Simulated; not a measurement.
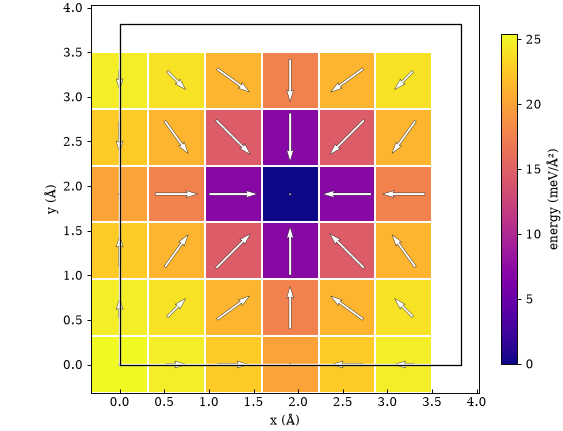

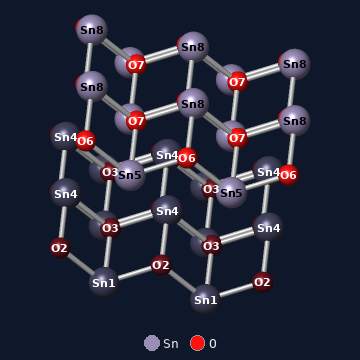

Energy landscape of a bilayer of two SnO sheets (8 atoms in the cell). The upper layer of a bilayer is slid over the lower one; relaxed at each slide: the heights of all atoms; the origin of the map has Sn5 above Sn4. Places are given modulo a cell vector. The map is drawn in real space over the plane of the slide. Grid: 6 × 6 points; 10 points were computed and 26 follow by symmetry. Energies are in meV/Å², from the lowest grid point. The relaxed layer distance jumps between some neighbouring points. All numbers below come from DFT PBE+D3(BJ), scalar-relativistic, plane waves, PAW. Settings: cutoff 420 eV, k-mesh 7×7×1, gaussian smearing 0.05 eV, no spin polarisation.

Drawn: one coloured cell a grid point, arrows along the force (downhill), their lengths compressed, the outline of one cell of the plane. The second picture is the structure at the lowest point; the lower layer is drawn fainter.

What does the map say about the system?

Answer. The lowest grid point is at (3/6, 3/6) of the cell vectors. The highest grid point, (0/6, 0/6) of the cell vectors, lies 25.4 meV/Å² above the lowest. Facing atoms of the upper layer at the lowest point: Sn above Sn of a deeper plane, the O behind them above O; at the highest: Sn above Sn, the O behind them above O. The relaxed distance between the facing planes is 2.47 Å at the lowest and 4.48 Å at the highest point.

The values on the grid:

```csv
"second ↓, first →",0/6,1/6,2/6,3/6,4/6,5/6
5/6,24.8,24.1,21.2,17.6,21.2,24.1
4/6,22.6,21.2,14.6,7.1,14.6,21.2
3/6,20.1,17.6,7.1,0.0,7.1,17.6
2/6,22.6,21.2,14.6,7.1,14.6,21.2
1/6,24.8,24.1,21.2,17.6,21.2,24.1
0/6,25.4,24.8,22.6,20.1,22.6,24.8
```

Time for the 10 points that were run: 26 min on 1 thread of Arm Neoverse V1, with other jobs on the host.

PAW datasets: the set soft_1.
